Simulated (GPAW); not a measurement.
# Dielectric function and optical constants of TaP, part 2 of 2

Aim: the dielectric function of TaP, and the optical constants that follow from it.

GPAW 26.7.0; DFT, revPBE, plane-wave PAW (GPAW data sets), scalar-relativistic, RPA, optical limit.

So far. Step 2 (Ground state): There are states at the Fermi level within the smearing, so the occupations stay smeared and the carriers get a Drude term.

## 4. Dielectric function, RPA

Local fields let the induced charge screen the field inside the cell, which as a rule lowers ε, most along directions where the density is uneven.

This step: DFT, revPBE, plane-wave PAW (GPAW data sets), scalar-relativistic, RPA, optical limit (GPAW 26.7.0).

Contents of df.py:

```python
from gpaw.response.df import DielectricFunction

df = DielectricFunction('full.gpw', frequencies={'type': 'nonlinear', 'domega0': 0.03, 'omega2': 8},
                        ecut=30,
                        eta=0.1,
                        nbands=50,
                        rate=0.2,
                        txt='df.txt')
for direction in ['x', 'z']:
    df.get_dielectric_function(xc='RPA', direction=direction, filename=f'df_{direction}.csv')
```

Command:

```
> OMP_NUM_THREADS=1 python df.py
```

Numbers of over 12 decimals in the logs are rounded to 6 here.

Output:

```text
Using integrator: PointIntegrator
NonLinearFrequencyDescriptor(from 0.000 to 94.979 eV, 536 points)
Nonperiodic BCs:  [False False False]
Using integrator: PointIntegrator
NonLinearFrequencyDescriptor(from 0.000 to 94.979 eV, 536 points)
Nonperiodic BCs:  [False False False]
Using integrator: PointIntegrator

Calculating chi0 body with:
    Ground state adapter containing:
    Number of spins: 1
    Number of kpoints: 2744
    Number of irreducible kpoints: 244
    Number of completely occupied states: 16
    Number of partially occupied states: 22

    Linear response parametrization:
    q_c: [0.0, 0.0, 0.0]
    Number of frequency points: 536
    Planewave cutoff: 30.0
    Number of bands: 50
    Number of planewaves: 25
    Broadening (eta): 0.1

Integrating chi0 body.

Symmetries of q_c:
    Direct symmetries (Uq -> q): 8
    Indirect symmetries (TUq -> q): 8
In total 16 allowed symmetries.

244 groups of equivalent kpoints. 91.107872% reduction.

Integral kind: spectral function

Calculating chi0 optical extensions with:
    Ground state adapter containing:
    Number of spins: 1
    Number of kpoints: 2744
    Number of irreducible kpoints: 244
    Number of completely occupied states: 16
    Number of partially occupied states: 22

    Linear response parametrization:
    Number of frequency points: 536
    Planewave cutoff: 30.0
    Number of bands: 50
    Number of planewaves: 25
    Broadening (eta): 0.1
Integrating chi0 head and wings.

Symmetries of q_c:
    Direct symmetries (Uq -> q): 8
    Indirect symmetries (TUq -> q): 8
In total 16 allowed symmetries.

244 groups of equivalent kpoints. 91.107872% reduction.

Integral kind: spectral function wings

Calculating drude chi0 with:
    Number of frequency points:536
    Plasma frequency decay rate: 0.2 eV

    Ground state adapter containing:
    Number of spins: 1
    Number of kpoints: 2744
    Number of irreducible kpoints: 244
    Number of completely occupied states: 16
    Number of partially occupied states: 22

Symmetries of q_c:
    Direct symmetries (Uq -> q): 8
    Indirect symmetries (TUq -> q): 8
In total 16 allowed symmetries.

244 groups of equivalent kpoints. 91.107872% reduction.

Integral kind: intraband
Plasma frequency:
[[6.11+0.j 0.  +0.j 0.  +0.j]
 [0.  +0.j 6.11+0.j 0.  -0.j]
 [0.  +0.j 0.  -0.j 2.57-0.j]]
```

Elapsed: 3.5 min, on 1 thread of Arm Neoverse V1, shared host; peak memory 0.33 GiB.

Some rows of df_x.csv (energy; Re and Im without local fields; Re and Im with them):

```text
0.000000, 1153.290600, 0.000000, 1153.204369, -0.000000
0.555532, -76.587442, 112.215828, -76.588634, 112.213165
1.143969, -10.337128, 32.970185, -10.344940, 32.999072
1.768324, -5.268863, 23.688415, -5.249436, 23.583327
2.431988, 2.249173, 17.639885, 2.263444, 17.629429
3.138794, -0.171352, 18.652454, -0.040876, 18.703462
3.893091, -2.083400, 12.171447, -2.025761, 12.274269
4.699832, -1.724543, 8.859193, -1.850285, 8.951893
5.564682, -0.203213, 8.709408, -0.436647, 8.685615
6.494155, 0.733600, 9.905188, 0.679518, 9.651365
7.495775, -5.266942, 9.093068, -4.999031, 9.093179
8.578281, -5.188461, 5.056215, -5.096934, 5.136333
9.751884, -3.529418, 3.053888, -3.516503, 3.081518
11.028587, -2.689144, 2.278781, -2.644192, 2.279442
12.422601, -1.983109, 1.735736, -1.860962, 1.777412
13.950874, -1.939805, 1.311964, -1.907143, 1.528164
15.633783, -1.119774, 0.574299, -1.143821, 0.708672
17.496047, -0.581285, 0.442790, -0.620461, 0.580548
19.567954, -0.231188, 0.230072, -0.375107, 0.359828
```

The Im ε has structure finer than the step of the table below, so its rows give means over 1 eV, whole bins alone (the curve runs from 0.619 to 19.9 eV). Peaks (eV: height): E ∥ x 7.2: 12.7; E ∥ z 1.5: 33.5, 2.9: 24.6.

Sum at mesh points, not converged in k. Table of Im ε by photon energy; means over each step:

```
photon energy (eV)  E ∥ x  E ∥ z
                 2   20.3   25.5
                 3   19.0   22.4
                 4   12.7   14.4
                 5   9.07   9.24
                 6   8.76   5.00
                 7   11.0   3.39
                 8   7.62   3.31
                 9   4.18   3.24
                10   2.91   3.23
                11   2.33   2.27
                12   1.99   2.18
                13   1.84   1.54
                14   1.45   1.51
                15  0.877   1.20
                16  0.655  0.852
                17  0.582  0.770
                18  0.526  0.750
                19  0.399  0.771
```

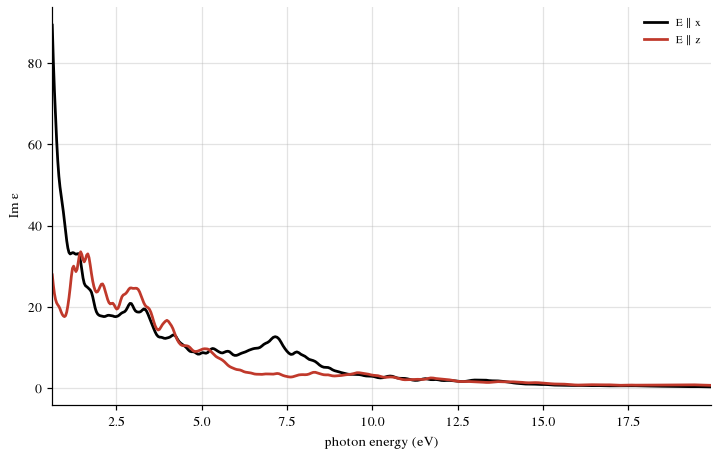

Im ε against photon energy.

Values under 1 per cm are given as 1; sum at mesh points, not converged in k. The absorption coefficient by photon energy:

```
photon energy (eV)  E ∥ x (1/cm)  E ∥ z (1/cm)
              1.99         6.3e5         5.8e5
              3.98         1.1e6         1.3e6
              6.02         1.2e6         1.4e6
              8.03         2.2e6         1.1e6
             10.03         2.0e6         1.6e6
             12.02         1.9e6         1.6e6
             14.04         2.1e6         1.5e6
             16.03         1.7e6         1.3e6
             18.05         1.5e6         1.1e6
```

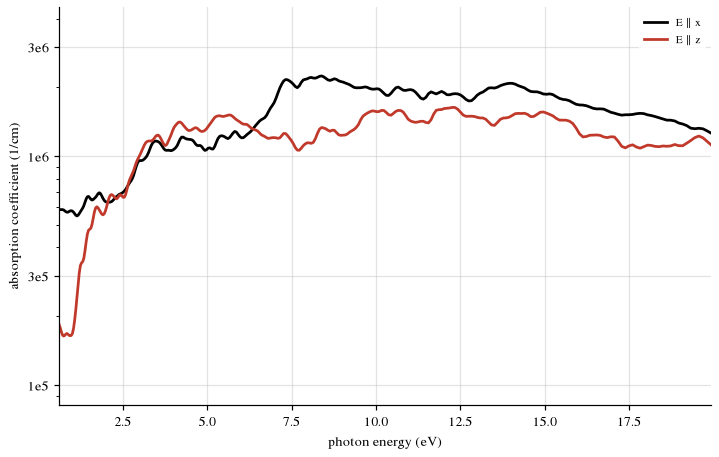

Absorption coefficient, plotted against photon energy.

The reflectivity at normal incidence has structure finer than the step of the table below, so its rows give means over 1 eV, whole bins alone (the curve runs from 0.619 to 19.9 eV). Peaks (eV: height): E ∥ x 3.5: 56.6, 5.4: 42.6, 7.4: 55.5, 8.8: 61.2, 11.2: 55.9, 12.0: 51.5, 15.3: 59.4; E ∥ z 1.7: 57.6, 3.6: 58.2, 4.2: 59.6, 5.8: 59.6, 8.5: 34.7, 10.8: 39.2, 12.4: 38.2.

Sum at mesh points, not converged in k. The reflectivity at normal incidence by photon energy; means over each step:

```
photon energy (eV)  E ∥ x (%)  E ∥ z (%)
                 2       55.3       53.5
                 3       52.5       54.6
                 4       51.0       56.2
                 5       42.9       54.0
                 6       39.6       56.3
                 7       47.1       43.1
                 8       56.1       31.8
                 9       59.8       30.5
                10       55.4       35.7
                11       53.3       34.5
                12       49.7       33.8
                13       45.0       32.8
                14       54.0       29.1
                15       57.9       32.4
                16       55.6       29.8
                17       49.9       22.9
                18       47.8       17.2
                19       48.8       15.2
```

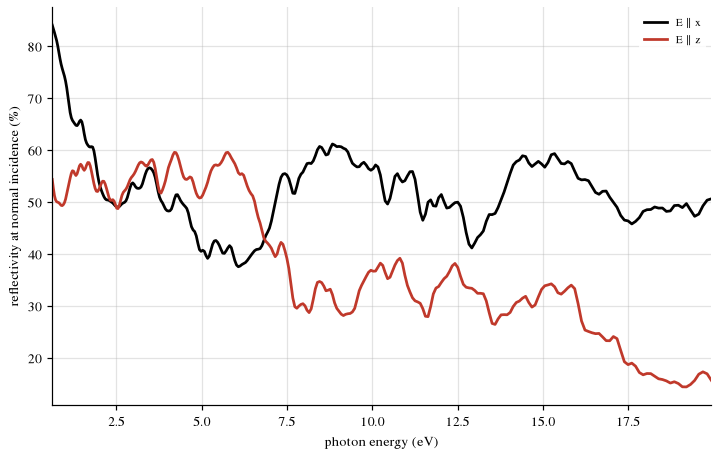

Reflectivity at normal incidence against photon energy.

Sum at mesh points, not converged in k. Table of loss function −Im 1/ε at q → 0 by energy loss; read off at these points:

```
energy loss (eV)   E ∥ x   E ∥ z
               1  0.0200  0.0178
               2  0.0554  0.0353
               3  0.0504  0.0403
               4  0.0798  0.0569
               5   0.115  0.0918
               6   0.124   0.116
               7  0.0855   0.224
               8  0.0883   0.292
               9   0.107   0.317
              10   0.154   0.266
              11   0.188   0.389
              12   0.241   0.366
              13   0.325   0.513
              14   0.253   0.566
              15   0.328   0.620
              16   0.474    1.04
              17   0.681    1.20
              18   0.821    1.31
              19    1.10    1.31
```

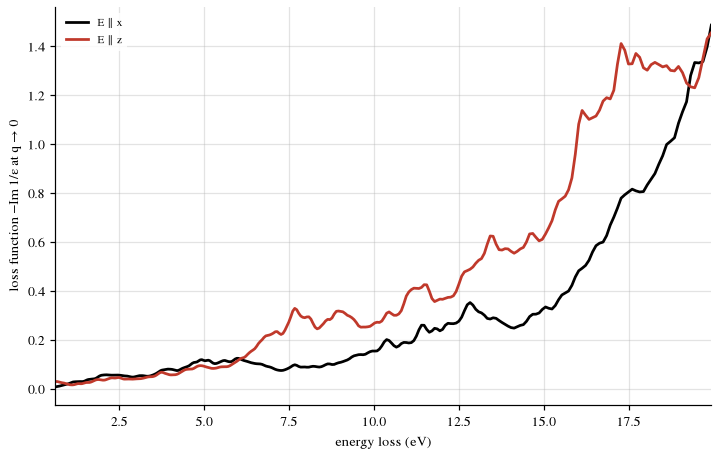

Loss function −Im 1/ε at q → 0, plotted against energy loss.

Sum at mesh points, not converged in k. Table of Im ε, E ∥ x by photon energy; read off at these points:

```
photon energy (eV)  without local fields  with local fields
               2.0                  18.0               17.9
               2.9                  20.9               20.8
               4.0                  12.2               12.4
               6.0                  8.21               8.05
               7.2                  12.8               12.5
               8.0                  7.88               7.93
              10.0                  2.89               2.90
              12.0                  1.94               1.93
              14.0                  1.26               1.47
              16.0                 0.527              0.654
              18.0                 0.375              0.523
```

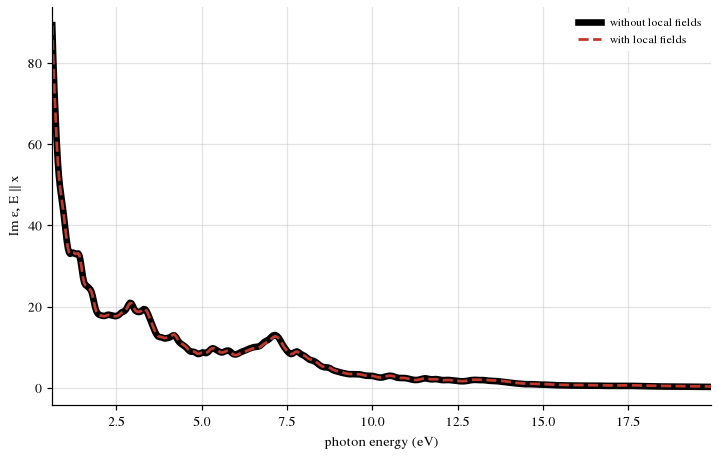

Im ε, E ∥ x against photon energy.

From ε follow the optical constants at some laser and lamp lines:

```
wavelength (nm)   n x    k x  R (%) x   1/α x   n z    k z  R (%) z   1/α z
           1550  3.78  7.104     79.4   17 nm  4.93  2.053     49.9   60 nm
            800  3.14  4.147     63.4   15 nm  5.05  3.087     56.2   21 nm
            633  2.81  3.228     54.9   16 nm  4.19  2.846     52.2   18 nm
            532  3.15  2.837     50.1   15 nm  3.74  2.773     50.4   15 nm
            405  3.07  3.091     53.0   10 nm  3.61  3.400     56.0  9.5 nm
            365  2.80  3.335     56.2  8.7 nm  2.90  3.433     57.0  8.5 nm
            193  2.27  2.084     39.6  7.4 nm  0.93  2.005     51.9  7.7 nm
```

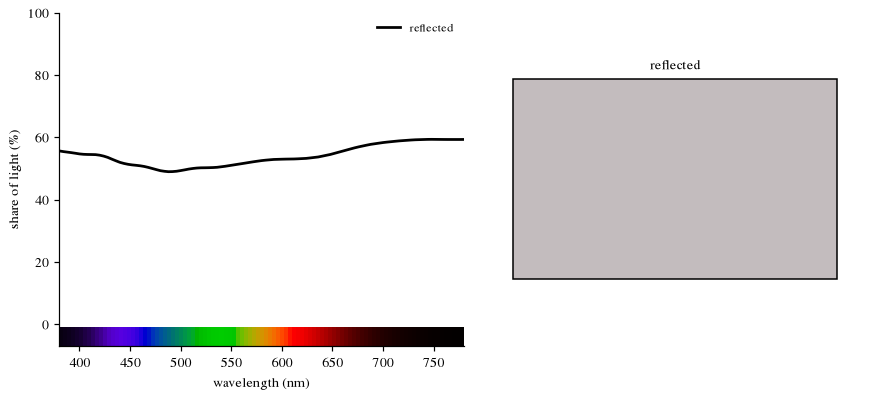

Light reflected across the visible range, with the colour that it makes of daylight (sRGB).

In reflection the computed colour is light grey: x = 0.317, y = 0.328, luminous reflectivity 51 %.

## 5. Outcome

In words: At this level (revPBE, RPA) TaP is a metal. The mesh is too coarse to trust the carriers' weight, the reflectivity or the colour to better than tens of per cent. In reflection the computed colour is light grey: x = 0.317, y = 0.328, luminous reflectivity 51 %. The carriers' damping of 0.2 eV is typed, not computed; it shapes the response at the lowest energies. Spin-orbit coupling is left out although heavy atoms are present. In this version of GPAW the matrix elements of the optical limit are incomplete, which can lower ε − 1 by up to a tenth where first-row anions or d states rule, and shift it by more in d metals. GPAW's carrier term has the form −ωp²/(ω + i·rate)², which damps like twice the rate and fails at low energy, so the curves leave the lowest energies out. The sum runs over mesh points 0.19 Å⁻¹ apart with no interpolation, so peaks are partly noise of the mesh, and the Drude plasma energy, a sum over the Fermi surface, isn't converged.

[Machine, clock and banner lines and Python warnings are left out of the logs.]

[Logs are printed without paths, hosts, clocks, repeated set-up lines and the standing remarks that a program may print on its own settings, such as how far it seeks lower states.]

[Hosts, paths, dates, database ids (printed as entryN), source tags and the programs' standing remarks are cut or masked in the printed files.]
